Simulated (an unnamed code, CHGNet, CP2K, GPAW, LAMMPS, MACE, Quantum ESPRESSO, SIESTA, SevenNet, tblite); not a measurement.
# Glassy 62SiO2-21B2O3-8Na2O-8MgO (mol %) (80 atoms): other programs against plane waves

Aim: forces, pressure and gap of glassy 62SiO2-21B2O3-8Na2O-8MgO (mol %) (80 atoms) at one geometry, from other programs and methods, against plane-wave PBE.

Results are calculated, not measured.

## 1. The cell

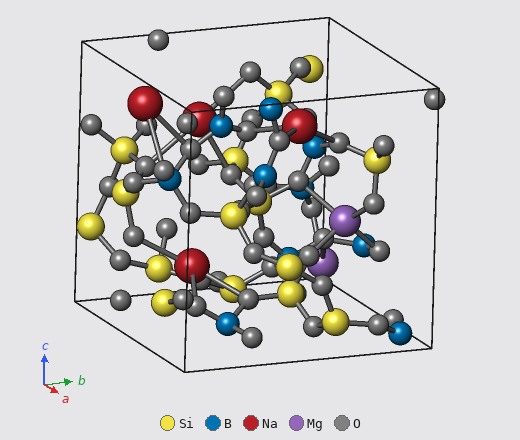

The cell (silicon yellow, boron blue, sodium red, magnesium purple, oxygen grey). Bonds to atoms that aren't drawn are left out. Some periodic images of atoms are drawn too.

The cell holds 80 atoms (15 Si, 10 B, 4 Na, 2 Mg and 49 O), with edges of 9.86, 9.86 and 9.86 Å. Recipe: 80 atoms (15 Si, 10 B, 4 Na, 2 Mg, 49 O) placed at random at 2.23 g/cm³, melted at 3000 K for 20 ps at fixed volume with the Buckingham and Coulomb pair potential of Guillot and Sator (Geochim. Cosmochim. Acta 71, 1249 (2007)) with the boron terms of Wang et al. (J. Non-Cryst. Solids 498, 294 (2018)). Quenched from 3000 K to 300 K at 50 K/ps and fixed volume, held 10 ps at zero pressure, then minimised at fixed cell. The density is 2.52 g/cm³.

## 2. The reference input

Quantum ESPRESSO 7.5: Kohn-Sham DFT, PBE, SSSP efficiency 1.3.0 pseudopotentials, plane waves. Its input, pw.in:

```
&control
  calculation = 'scf'
  pseudo_dir = './pseudo'
  outdir = './tmp'
  disk_io = 'none'
  tprnfor = .true.
  tstress = .true.
/
&system
  ibrav = 0
  nat = 80
  ntyp = 5
  ecutwfc = 60
  ecutrho = 480
  nosym = .true.
  occupations = 'smearing'
  smearing = 'fd'
  degauss = 0.003675
/
&electrons
  conv_thr = 4.0e-07
  electron_maxstep = 100
  mixing_beta = 0.4
  mixing_mode = 'plain'
  diagonalization = 'david'
/
ATOMIC_SPECIES
Si 28.085 Si.upf
B 10.810 B.upf
Na 22.990 Na.upf
Mg 24.305 Mg.upf
O 15.999 O.upf
CELL_PARAMETERS angstrom
9.86421 0.00000 0.00000
0.00000 9.86421 0.00000
0.00000 0.00000 9.86421
ATOMIC_POSITIONS crystal
Si 0.34378 0.03819 0.50832
Si 0.01744 0.04948 0.28871
Si 0.67708 0.32850 0.48430
Si 0.90288 0.65090 0.10724
[... 74 atom lines left out ...]
O 0.48364 0.00636 0.58803
O 0.59361 0.43448 0.13143
K_POINTS gamma
```

```console
$ OMP_NUM_THREADS=1 mpirun -np 4 pw.x -in pw.in > output.txt
```

It took 1.8 min on 4 MPI ranks of Arm Neoverse V2, shared host; peak memory 2.8 GiB.

It converged with an r.m.s. force component of 0.88 eV/Å and a pressure of 0.068 GPa.

Its highest filled and lowest empty levels lie 1.80 eV apart on its k-points.

## 3. The other programs

- CHGNet: machine-learned potential, published weights.
- CP2K 2026.2: Gaussian basis with GTH pseudopotentials and a plane-wave density; labels give functional, basis (MOLOPT sets; SR short-range, UZH the newer set with its own potentials), grid cutoff/relative cutoff and solver (OT: orbital transformation; TRS4, TC2, SIGN: linear-scaling purification with its sparsity filter), or its built-in tight binding.
- GPAW 26.7.0: PAW with atomic orbitals (LCAO), plane waves or a real-space grid of spacing h.
- MACE: machine-learned potential, published weights.
- Quantum ESPRESSO 7.5: plane waves; labels (QE) give functional, pseudopotential set and cutoffs of waves/density.
- SIESTA 5.4.2: numerical atomic orbitals, whose automatically made sets are far from complete, with PseudoDojo norm-conserving potentials that we converted to its format (checked against plane waves on the same files for H, C, O, Si, Ge and Ca alone); labels give functional, basis size, energy shift and mesh cutoff.
- SevenNet: machine-learned potential, published weights.
- tblite 0.8.0: extended tight binding, driven from Python.

All use the same cell and atoms, and the electronic-structure runs the same k-mesh.

## 4. All runs compared

Differences are against the reference: forces as r.m.s. over components, share as that over the reference's r.m.s. force, slope as the fitted ratio of a run's forces to the reference's.

```csv
run,"Δ force, r.m.s. (meV/Å)",share (%),slope,Δ pressure (GPa),Δ gap (eV),cores,CPU time,memory (GiB)
reference,-,-,-,-,-,4,7.4 min,2.8
CHGNet 0.3.0 potential,248,28.1,0.795,0.570,-,1,-,-
"CP2K PBE, DZVP-MOLOPT-SR, 1200/50 Ry, OT DIIS",144,16.4,1.063,0.728,-0.270,2,-,-
"CP2K PBE, DZVP-MOLOPT-SR, 1200/50 Ry, TC2 filter 1e-06, SCF 1e-06",159,18.1,1.078,0.767,-,2,-,-
"CP2K PBE, DZVP-MOLOPT-SR, 420/50 Ry, OT DIIS (coarse)",455,51.6,1.072,0.777,-0.274,2,-,-
"GPAW PBE, LCAO dzp, h 0.18 Å",286,32.5,1.112,-,-0.259,1,-,-
"GPAW PBE, LCAO sz(dzp), h 0.18 Å (coarse)",910,103,1.026,-,-0.816,1,-,-
"GPAW revPBE, LCAO dzp, h 0.18 Å",327,37.1,1.137,-,-0.175,1,-,-
MACE MP-0b3 medium potential,210,23.9,0.845,0.364,-,1,-,-
"QE PBE, sssp-1.3.0-efficiency, 30/240 Ry (coarse)",62.1,7.04,1.011,-37.6,-0.0564,2,2.5 min,1
"SIESTA PBE, DZP, shift 0.01 Ry, mesh 500 Ry",155,17.5,1.064,1.69,-0.308,2,-,-
"SIESTA PBE, SZP, shift 0.01 Ry, mesh 500 Ry (coarse)",494,56.0,1.189,8.09,-0.444,2,-,-
"SIESTA PBE, TZP, shift 0.01 Ry, mesh 500 Ry",107,12.1,1.049,0.625,-0.276,4,-,-
SevenNet 0 potential,168,19.0,0.888,0.160,-,1,-,-
tblite GFN1-xTB,524,59.5,0.683,4.31,-,1,-,-
```

Rows marked coarse were listed beforehand as settings not expected to be converged; some can still land near the reference.

CPU time is summed over cores on shared hosts, so it is rough.

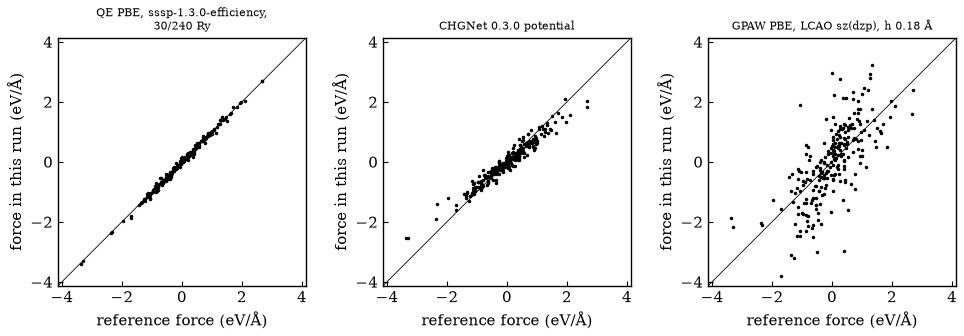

Force components against those of the reference; the line marks equality.

## 5. What came out

Forces lie from 7.0 % (QE PBE, sssp-1.3.0-efficiency, 30/240 Ry, coarse) to 103 % (GPAW PBE, LCAO sz(dzp), h 0.18 Å, coarse) of the reference's r.m.s. force of 0.88 eV/Å away from it. The PBE runs in local orbitals, coarse settings apart, differ by 12 % (SIESTA PBE, TZP, shift 0.01 Ry, mesh 500 Ry) to 32 % (GPAW PBE, LCAO dzp, h 0.18 Å); basis, grid and potentials can all enter. Tight binding differs by 59 % (tblite GFN1-xTB); it is another model, with fitted parameters of its own, and the xTB methods hold dispersion. Machine-learned potentials differ by 19 % (SevenNet 0 potential) to 28 % (CHGNet 0.3.0 potential); they were trained on other programs' data. Among those trained on PBE data the slope goes as low as 0.80, which softening far from their training structures can give, though the reference's k-sampling is untested too.

Rows with another functional or a dispersion term differ by 37 % (GPAW revPBE, LCAO dzp, h 0.18 Å), which mixes the change of model with differences of basis and potentials. Runs with settings chosen to be coarse differ by 7.0 % (QE PBE, sssp-1.3.0-efficiency, 30/240 Ry) to 103 % (GPAW PBE, LCAO sz(dzp), h 0.18 Å), their programs' other errors included. GPAW PBE, LCAO dzp, h 0.18 Å stiffens the forces by a factor of 1.11 while following their directions (correlation 0.964); the difference isn't even, but is largest on one element. From CP2K PBE, DZVP-MOLOPT-SR, 420/50 Ry, OT DIIS to the finer CP2K PBE, DZVP-MOLOPT-SR, 1200/50 Ry, TC2 filter 1e-06, SCF 1e-06 the share falls from 52 to 18 %. Pressures at PBE, coarse settings apart, lie +0.62 to +1.69 GPa from the reference's. Gaps at PBE, coarse settings apart, lie -0.31 to -0.26 eV from the reference's. A pressure off by over 25 GPa (QE PBE, sssp-1.3.0-efficiency, 30/240 Ry) is no usable stress for this cell.

**Limits.** Periodic xTB results under one method name differ between programs and library versions. The potentials hold different valence shells: 424 electrons in the reference, 440 in CP2K with DZVP-MOLOPT-SR, 432 in GPAW and 440 in SIESTA; this bears on differences. The reference's pressure holds the uncorrected Pulay stress of its 60 Ry basis, so small pressure differences may be the reference's own error. Machine-learned potentials mimic data converged in k, so the reference's own k-point error enters their differences. The quench rate of 50 K/ps is many orders above laboratory rates, so the cell is likely richer in defects and strain than a real sample. The network of bonds at the start is that of the classical potential that made the cell, and needn't be the one that DFT or experiment would give. The reference's stress is far from hydrostatic: its diagonal is -1.8, -0.2, 2.2 GPa, compression counted positive. The electronic-structure runs sample only Γ, in a cell whose shortest periodic width is 10 Å. Where levels are smeared, the DFT runs use Fermi–Dirac occupations at 580 K (0.05 eV), and energies are free energies. The reference's cutoffs and mesh weren't converged further here.

[Logs are printed without paths, hosts, clocks, repeated set-up lines and the standing remarks that a program may print on its own settings, such as how far it seeks lower states.]

[Hosts, paths, dates, database ids (printed as entryN), source tags and the programs' standing remarks are cut or masked in the printed files.]

[Cells were taken only where this reference lay near another plane-wave run.]
